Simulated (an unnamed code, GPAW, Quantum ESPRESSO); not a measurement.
# Angle-resolved view of monolayer P, part 4 of 7

How far below the vacuum do the levels of monolayer P lie, and where along the normal do they sit?

unnamed code, Quantum ESPRESSO 7.5 and GPAW 26.7.0; DFT, PBE, plane-wave PAW, default files, scalar-relativistic (the session's first sound run).

So far, ionisation potential, upper face (eV): step 3 (relaxation, PBE) 4.90; step 4 (layer-resolved bands, DOS and potential, PBE) 4.91; step 6 (Quantum ESPRESSO: planar potential) 4.91.

## 7. Projected DOS and spectra

Level of this step: DFT, PBE, plane waves, ultrasoft GBRV pseudopotentials, scalar-relativistic (Quantum ESPRESSO).

projwfc.x splits the states by atom and shell, which the spectra need, since each shell has its own cross section.

The input, projwfc.in:

```
&projwfc
  prefix = 'pes'
  outdir = './tmp'
  filpdos = 'pes'
  ngauss = 0
  degauss = 0.00882
  DeltaE = 0.05
  Emin = -30.89
  Emax = 11.11
/
```

Started as:

```
$ OMP_NUM_THREADS=1 mpirun -n 4 projwfc.x -in projwfc.in > projwfc.out
```

The log of the run:

```text
[banner, memory and clock lines left out]
Program PROJWFC v.7.5 starts

          URL

     ./tmp/pes.save/

     IMPORTANT: XC functional enforced from input :
     Exchange-correlation= PBE
                           (   1   4   3   4   0   0   0)
     Any further DFT definition will be discarded
     Please, verify this is what you really want

     negative rho (up, down):  2.640E-04 0.000E+00

     Gaussian broadening (read from input): ngauss,degauss=   0    0.008820

     Calling projwave ....
     one sub-group per band group will be used

     linear algebra parallelized on   4 procs

  Problem Sizes
  natomwfc =           16
  nx       =            8
  nbnd     =           18
  nkstot   =           20
  npwx     =         1878
  nkb      =           72

     Atomic states used for projection
     (read from pseudopotential files):

     state #   1: atom   1 (P  ), wfc  1 (l=0 m= 1)
     state #   2: atom   1 (P  ), wfc  2 (l=1 m= 1)
     state #   3: atom   1 (P  ), wfc  2 (l=1 m= 2)
     state #   4: atom   1 (P  ), wfc  2 (l=1 m= 3)
     state #   5: atom   2 (P  ), wfc  1 (l=0 m= 1)
     state #   6: atom   2 (P  ), wfc  2 (l=1 m= 1)
     state #   7: atom   2 (P  ), wfc  2 (l=1 m= 2)
     state #   8: atom   2 (P  ), wfc  2 (l=1 m= 3)
     state #   9: atom   3 (P  ), wfc  1 (l=0 m= 1)
     state #  10: atom   3 (P  ), wfc  2 (l=1 m= 1)
     state #  11: atom   3 (P  ), wfc  2 (l=1 m= 2)
     state #  12: atom   3 (P  ), wfc  2 (l=1 m= 3)
     state #  13: atom   4 (P  ), wfc  1 (l=0 m= 1)
     state #  14: atom   4 (P  ), wfc  2 (l=1 m= 1)
     state #  15: atom   4 (P  ), wfc  2 (l=1 m= 2)
     state #  16: atom   4 (P  ), wfc  2 (l=1 m= 3)

 k =   0.0000000000  0.0000000000  0.0000000000
==== e(   1) =   -16.45291 eV ====
     psi = 0.221*[#   1]+0.221*[#   5]+0.221*[#   9]+0.221*[#  13]+0.023*[#   2]
          +0.023*[#   6]+0.023*[#  10]+0.023*[#  14]+0.005*[#   3]+0.005*[#   7]
          +0.005*[#  11]+0.005*[#  15]
    |psi|^2 = 0.998
==== e(   2) =   -13.80329 eV ====
     psi = 0.197*[#   1]+0.197*[#   5]+0.197*[#   9]+0.197*[#  13]+0.034*[#   3]
          +0.034*[#   7]+0.034*[#  11]+0.034*[#  15]+0.018*[#   2]+0.018*[#   6]
          +0.018*[#  10]+0.018*[#  14]
    |psi|^2 = 0.993
==== e(   3) =   -10.30329 eV ====
     psi = 0.169*[#   1]+0.169*[#   5]+0.169*[#   9]+0.169*[#  13]+0.048*[#   3]
          +0.048*[#   7]+0.048*[#  11]+0.048*[#  15]+0.032*[#   2]+0.032*[#   6]
          +0.032*[#  10]+0.032*[#  14]
    |psi|^2 = 0.993
==== e(   4) =    -7.05818 eV ====
     psi = 0.184*[#   2]+0.184*[#   6]+0.184*[#  10]+0.184*[#  14]+0.048*[#   3]
          +0.048*[#   7]+0.048*[#  11]+0.048*[#  15]+0.011*[#   1]+0.011*[#   5]
          +0.011*[#   9]+0.011*[#  13]
    |psi|^2 = 0.973
==== e(   5) =    -5.96944 eV ====
     psi = 0.168*[#   3]+0.168*[#   7]+0.168*[#  11]+0.168*[#  15]+0.069*[#   2]
          +0.069*[#   6]+0.069*[#  10]+0.069*[#  14]+0.008*[#   1]+0.008*[#   5]
          +0.008*[#   9]+0.008*[#  13]
    |psi|^2 = 0.979
==== e(   6) =    -5.77620 eV ====
     psi = 0.175*[#   1]+0.175*[#   5]+0.175*[#   9]+0.175*[#  13]+0.048*[#   3]
          +0.048*[#   7]+0.048*[#  11]+0.048*[#  15]+0.025*[#   2]+0.025*[#   6]
          +0.025*[#  10]+0.025*[#  14]
    |psi|^2 = 0.993
==== e(   7) =    -4.80177 eV ====
     psi = 0.245*[#   4]+0.245*[#   8]+0.245*[#  12]+0.245*[#  16]
    |psi|^2 = 0.980
==== e(   8) =    -3.13066 eV ====
     psi = 0.190*[#   3]+0.190*[#   7]+0.190*[#  11]+0.190*[#  15]+0.038*[#   2]
          +0.038*[#   6]+0.038*[#  10]+0.038*[#  14]+0.018*[#   1]+0.018*[#   5]
          +0.018*[#   9]+0.018*[#  13]
    |psi|^2 = 0.981
==== e(   9) =    -3.08261 eV ====
     psi = 0.241*[#   4]+0.241*[#   8]+0.241*[#  12]+0.241*[#  16]
    |psi|^2 = 0.962
==== e(  10) =    -1.26135 eV ====
     psi = 0.199*[#   2]+0.199*[#   6]+0.199*[#  10]+0.199*[#  14]+0.026*[#   3]
          +0.026*[#   7]+0.026*[#  11]+0.026*[#  15]+0.012*[#   1]+0.012*[#   5]
          +0.012*[#   9]+0.012*[#  13]
    |psi|^2 = 0.951
==== e(  11) =    -0.51418 eV ====
     psi = 0.151*[#   2]+0.151*[#   6]+0.151*[#  10]+0.151*[#  14]+0.044*[#   3]
          +0.044*[#   7]+0.044*[#  11]+0.044*[#  15]+0.038*[#   1]+0.038*[#   5]
          +0.038*[#   9]+0.038*[#  13]
    |psi|^2 = 0.935
==== e(  12) =     0.23504 eV ====
     psi = 0.098*[#   3]+0.098*[#   7]+0.098*[#  11]+0.098*[#  15]+0.051*[#   1]
          +0.051*[#   5]+0.051*[#   9]+0.051*[#  13]+0.015*[#   2]+0.015*[#   6]
          +0.015*[#  10]+0.015*[#  14]
    |psi|^2 = 0.654
==== e(  13) =     1.39281 eV ====
     psi = 0.160*[#   3]+0.160*[#   7]+0.160*[#  11]+0.160*[#  15]+0.043*[#   1]
          +0.043*[#   5]+0.043*[#   9]+0.043*[#  13]+0.003*[#   2]+0.003*[#   6]
          +0.003*[#  10]+0.003*[#  14]
    |psi|^2 = 0.824
==== e(  14) =     2.15700 eV ====
     psi = 0.241*[#   4]+0.241*[#   8]+0.241*[#  12]+0.241*[#  16]
    |psi|^2 = 0.964
==== e(  15) =     3.04634 eV ====
     psi = 0.002*[#   3]+0.002*[#   7]+0.002*[#  11]+0.002*[#  15]
    |psi|^2 = 0.010
==== e(  16) =     3.11858 eV ====
     psi = 0.002*[#   3]+0.002*[#   7]+0.002*[#  11]+0.002*[#  15]
    |psi|^2 = 0.012
[...]
psi = 0.001*[#   3]+0.001*[#   7]+0.001*[#  11]+0.001*[#  15]
[...]
psi = 0.001*[#   2]+0.001*[#   6]+0.001*[#  10]+0.001*[#  14]
[...]
k =   0.0000000000  0.1671624802  0.0000000000
[...]
psi = 0.209*[#   1]+0.209*[#   5]+0.209*[#   9]+0.209*[#  13]+0.022*[#   2]
          +0.022*[#   6]+0.022*[#  10]+0.022*[#  14]+0.013*[#   4]+0.013*[#   8]
          +0.013*[#  12]+0.013*[#  16]+0.005*[#   3]+0.005*[#   7]+0.005*[#  11]
          +0.005*[#  15]
[...]
psi = 0.190*[#   1]+0.190*[#   5]+0.190*[#   9]+0.190*[#  13]+0.032*[#   3]
          +0.032*[#   7]+0.032*[#  11]+0.032*[#  15]+0.016*[#   2]+0.016*[#   6]
          +0.016*[#  10]+0.016*[#  14]+0.010*[#   4]+0.010*[#   8]+0.010*[#  12]
          +0.010*[#  16]
[...]
psi = 0.175*[#   1]+0.175*[#   5]+0.175*[#   9]+0.175*[#  13]+0.037*[#   3]
          +0.037*[#   7]+0.037*[#  11]+0.037*[#  15]+0.031*[#   2]+0.031*[#   6]
[...]
+0.004*[#  16]
[...]
psi = 0.183*[#   2]+0.183*[#   6]+0.183*[#  10]+0.183*[#  14]+0.049*[#   3]
[...]
+0.003*[#  16]
[...]
psi = 0.182*[#   1]+0.182*[#   5]+0.182*[#   9]+0.182*[#  13]+0.023*[#   4]
[...]
+0.021*[#  15]
[...]
+0.008*[#   9]+0.008*[#  13]
[...]
+0.028*[#   7]+0.028*[#  11]+0.028*[#  15]
[...]
+0.003*[#  14]
[...]
+0.019*[#   9]+0.019*[#  13]
[...]
+0.011*[#  11]+0.011*[#  15]
[...]
+0.035*[#   9]+0.035*[#  13]
[...]
+0.004*[#  11]+0.004*[#  15]
[...]
+0.003*[#  14]
[...]
+0.002*[#  14]
[...]
psi = 0.001*[#   3]+0.001*[#   7]+0.001*[#  11]+0.001*[#  15]
[...]
+0.009*[#   5]+0.009*[#   9]+0.009*[#  13]
[...]
+0.001*[#   7]+0.001*[#  11]+0.001*[#  15]
[...]
k =   0.0000000000  0.3343249603  0.0000000000
[...]
+0.003*[#  15]
[...]
+0.013*[#  14]
[...]
+0.014*[#  15]
[...]
+0.004*[#  13]
[...]
+0.004*[#  13]
[...]
+0.014*[#  14]
[...]
+0.011*[#  16]
[...]
+0.022*[#  14]
[...]
+0.001*[#  12]+0.001*[#  15]+0.001*[#  16]
[...]
+0.002*[#   7]+0.002*[#  11]+0.002*[#  15]
[...]
k =   0.0000000000  0.5014874405  0.0000000000
[...]
+0.001*[#   7]+0.001*[#  11]+0.001*[#  15]
[...]
+0.002*[#   7]+0.002*[#  11]+0.002*[#  15]
[...]
k =   0.0000000000 -0.6686499206  0.0000000000
[...]
+0.003*[#   5]+0.003*[#   9]+0.003*[#  13]
[...]
+0.003*[#   5]+0.003*[#   9]+0.003*[#  13]
[...]
k =   0.1666666667  0.0000000000  0.0000000000
[...]
psi = 0.245*[#   4]+0.245*[#   8]+0.245*[#  12]+0.245*[#  16]
[...]
psi = 0.241*[#   4]+0.241*[#   8]+0.241*[#  12]+0.241*[#  16]
[...]
+0.060*[#   5]+0.060*[#   9]+0.060*[#  13]
[...]
psi = 0.238*[#   4]+0.238*[#   8]+0.238*[#  12]+0.238*[#  16]
[...]
+0.001*[#   6]+0.001*[#  10]+0.001*[#  14]
[...]
psi = 0.219*[#   4]+0.219*[#   8]+0.219*[#  12]+0.219*[#  16]
[...]
k =   0.1666666667  0.1671624802  0.0000000000
[...]
+0.002*[#   6]+0.002*[#  10]+0.002*[#  14]
[...]
k =   0.1666666667  0.3343249603  0.0000000000
[...]
k =   0.1666666667  0.5014874405  0.0000000000
[...]
k =   0.1666666667 -0.6686499206  0.0000000000
[...]
k =   0.3333333333  0.0000000000  0.0000000000
[...]
psi = 0.244*[#   4]+0.244*[#   8]+0.244*[#  12]+0.244*[#  16]
[...]
psi = 0.242*[#   4]+0.242*[#   8]+0.242*[#  12]+0.242*[#  16]
[...]
psi = 0.234*[#   4]+0.234*[#   8]+0.234*[#  12]+0.234*[#  16]
[...]
psi = 0.221*[#   4]+0.221*[#   8]+0.221*[#  12]+0.221*[#  16]
[...]
+0.001*[#   6]+0.001*[#  10]+0.001*[#  14]
[...]
k =   0.3333333333  0.1671624802  0.0000000000
[...]
+0.002*[#   6]+0.002*[#  10]+0.002*[#  14]
[...]
k =   0.3333333333  0.3343249603  0.0000000000
[...]
psi = 0.004*[#   2]+0.004*[#   6]+0.004*[#  10]+0.004*[#  14]
[...]
k =   0.3333333333  0.5014874405  0.0000000000
[...]
k =   0.3333333333 -0.6686499206  0.0000000000
[...]
k =  -0.5000000000  0.0000000000  0.0000000000
[...]
psi = 0.243*[#   4]+0.243*[#   8]+0.243*[#  12]+0.243*[#  16]
[...]
psi = 0.243*[#   4]+0.243*[#   8]+0.243*[#  12]+0.243*[#  16]
[...]
psi = 0.229*[#   4]+0.229*[#   8]+0.229*[#  12]+0.229*[#  16]
[...]
psi = 0.229*[#   4]+0.229*[#   8]+0.229*[#  12]+0.229*[#  16]
[...]
k =  -0.5000000000  0.1671624802  0.0000000000
[...]
k =  -0.5000000000  0.3343249603  0.0000000000
[...]
+0.023*[#   9]+0.023*[#  13]
[...]
+0.023*[#   9]+0.023*[#  13]
[...]
k =  -0.5000000000  0.5014874405  0.0000000000
[...]
k =  -0.5000000000 -0.6686499206  0.0000000000
[...]
+0.021*[#  10]+0.021*[#  14]
[...]
+0.021*[#  10]+0.021*[#  14]
[...]
+0.063*[#  10]+0.063*[#  14]
[...]
+0.063*[#  10]+0.063*[#  14]
[...]
+0.020*[#  16]
[...]
+0.020*[#  16]
[...]
==== e(  11) =     1.14710 eV ====
     psi = 0.136*[#   2]+0.136*[#   6]+0.136*[#  10]+0.136*[#  14]+0.027*[#   1]
[...]
+0.007*[#  15]
    |psi|^2 = 0.710
==== e(  12) =     1.14710 eV ====
     psi = 0.136*[#   2]+0.136*[#   6]+0.136*[#  10]+0.136*[#  14]+0.027*[#   1]
[...]
+0.007*[#  15]
    |psi|^2 = 0.710
==== e(  13) =     3.03090 eV ====
     psi = 0.115*[#   3]+0.115*[#   7]+0.115*[#  11]+0.115*[#  15]+0.095*[#   4]
[...]
+0.007*[#   9]+0.007*[#  13]
    |psi|^2 = 0.872
==== e(  14) =     3.03090 eV ====
     psi = 0.115*[#   3]+0.115*[#   7]+0.115*[#  11]+0.115*[#  15]+0.095*[#   4]
[...]
+0.007*[#   9]+0.007*[#  13]
    |psi|^2 = 0.872
==== e(  15) =     4.43329 eV ====
     psi = 0.053*[#   4]+0.053*[#   8]+0.053*[#  12]+0.053*[#  16]+0.038*[#   3]
          +0.038*[#   7]+0.038*[#  11]+0.038*[#  15]+0.004*[#   1]+0.004*[#   5]
          +0.004*[#   9]+0.004*[#  13]+0.001*[#   2]+0.001*[#   6]+0.001*[#  10]
          +0.001*[#  14]
    |psi|^2 = 0.387
==== e(  16) =     4.43329 eV ====
     psi = 0.053*[#   4]+0.053*[#   8]+0.053*[#  12]+0.053*[#  16]+0.038*[#   3]
          +0.038*[#   7]+0.038*[#  11]+0.038*[#  15]+0.004*[#   1]+0.004*[#   5]
          +0.004*[#   9]+0.004*[#  13]+0.001*[#   2]+0.001*[#   6]+0.001*[#  10]
          +0.001*[#  14]
    |psi|^2 = 0.387
==== e(  17) =     4.85415 eV ====
     psi = 0.051*[#   2]+0.051*[#   6]+0.051*[#  10]+0.051*[#  14]+0.006*[#   3]
          +0.006*[#   7]+0.006*[#  11]+0.006*[#  15]+0.002*[#   4]+0.002*[#   8]
          +0.002*[#  12]+0.002*[#  16]+0.001*[#   1]+0.001*[#   5]+0.001*[#   9]
          +0.001*[#  13]
    |psi|^2 = 0.241
==== e(  18) =     4.85415 eV ====
     psi = 0.051*[#   2]+0.051*[#   6]+0.051*[#  10]+0.051*[#  14]+0.006*[#   3]
          +0.006*[#   7]+0.006*[#  11]+0.006*[#  15]+0.002*[#   4]+0.002*[#   8]
          +0.002*[#  12]+0.002*[#  16]+0.001*[#   1]+0.001*[#   5]+0.001*[#   9]
          +0.001*[#  13]
    |psi|^2 = 0.241

Lowdin Charges:

     Atom #   1: total charge =   4.9156, s =  1.6315,
     Atom #   1: total charge =   4.9156, p =  3.2841, pz=  1.1901, px=  1.1219, py=  0.9721,
     Atom #   2: total charge =   4.9156, s =  1.6315,
     Atom #   2: total charge =   4.9156, p =  3.2841, pz=  1.1901, px=  1.1219, py=  0.9721,
     Atom #   3: total charge =   4.9156, s =  1.6315,
     Atom #   3: total charge =   4.9156, p =  3.2841, pz=  1.1901, px=  1.1219, py=  0.9721,
     Atom #   4: total charge =   4.9156, s =  1.6315,
     Atom #   4: total charge =   4.9156, p =  3.2841, pz=  1.1901, px=  1.1219, py=  0.9721,
     Spilling Parameter:   0.0169
```

Numbers from this step:

```yaml
gap_from_the_dos_mesh: 0.747 eV
share_of_occupied_states_in_no_projected_shell: 0.0161 of the occupied states in the window
```

This run's widths, added to any smearing of the DOS itself: Gaussian 0.2 eV, Lorentzian 0.2 eV plus 0.08 an eV of depth. The intensity by binding energy, zero at the valence-band maximum; values in % of the maximum within 13 eV:

```
binding energy (eV)  21.2 eV  40.8 eV  60 eV  1486.7 eV  5414.7 eV
                  0     17.8     17.1   17.5       14.1       8.79
                  2     83.8     82.7   83.3       69.7       45.5
                  4     68.9     73.0   71.3       64.6       45.3
                  6     46.3     50.3   48.7       45.2       32.3
                  8     18.8     47.4   34.6       57.7       55.8
                 10     17.5     57.7   40.2       72.8       72.2
                 12        -     68.8   45.5       90.2       91.7
                 14        -     53.5   35.1       70.4       71.9
```

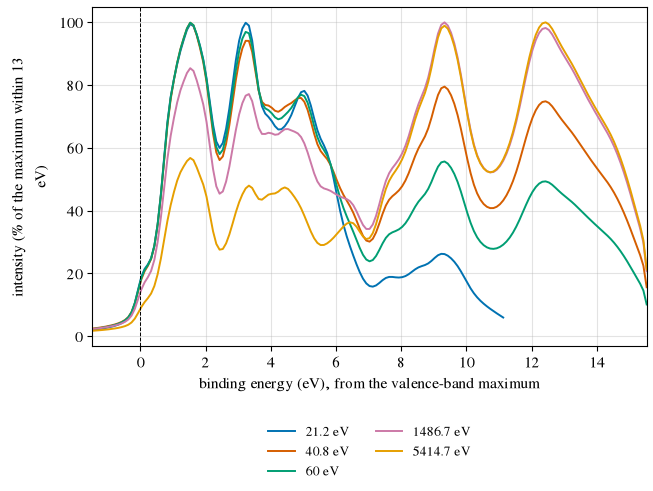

Intensity against binding energy.

Maxima picked by a test of local sharpness, so broad peaks and shoulders can be missing; peaks within 0.45 eV of a curve's cut are left out. Valence peaks, by row:

```
photon energy (eV)  binding energy (eV)  height (% of the maximum within 13 eV)  main shell  its share (%)
              21.2                9.252                                   26.29        P 3p          76.16
              21.2                5.002                                   78.26        P 3p          97.34
              21.2                3.252                                     100        P 3p          97.46
              21.2                1.552                                   99.59        P 3p          96.77
              40.8                 12.4                                   74.85        P 3s           88.4
              40.8                9.302                                   79.56        P 3s          81.55
              40.8                4.902                                      76        P 3p          70.38
              40.8                3.302                                   94.46        P 3p          73.04
              40.8                1.552                                     100        P 3p          68.52
                60                 12.4                                   49.35        P 3s           79.1
                60                9.302                                   55.72        P 3s          68.69
                60                4.952                                      77        P 3p          83.35
                60                3.252                                   97.19        P 3p          84.75
                60                1.552                                     100        P 3p          81.43
              1487                 12.4                                   98.21        P 3s          94.68
              1487                9.302                                     100        P 3s          91.16
              1487                4.502                                   66.05        P 3s          57.69
              1487                3.952                                   64.83        P 3s          55.75
              1487                3.302                                   77.31        P 3p          53.71
              1487                1.552                                   85.48        P 3s          51.76
              5415                 12.4                                     100        P 3s          98.75
              5415                9.302                                   98.93        P 3s          97.86
              5415                6.452                                   36.32        P 3s          92.71
              5415                4.452                                    47.4        P 3s          86.07
              5415                3.352                                      48        P 3s          79.61
              5415                1.552                                   56.84        P 3s          82.65
```

Spectra as before, but with a recipe of its own (widths, and in some runs the light), which changes peak heights and what is resolved: Gaussian 0.2 eV, Lorentzian 0.2 eV plus 0.08 times the binding energy, linear light, analyser at 10°, emission 0° from the normal, Fermi edge at 300 K; some photon energies differ too.

(Continued in part 5 of 7.)

[Logs are printed without paths, hosts, clocks, repeated set-up lines and the standing remarks that a program may print on its own settings, such as how far it seeks lower states.]

[Hosts, paths, dates, database ids (printed as entryN), source tags and the programs' standing remarks are cut or masked in the printed files.]

[Maps of the electrostatic potential energy from the unnamed code leave out the sawtooth potential of an applied field or a dipole correction, so their vacuum need not be flat; work functions include it.]
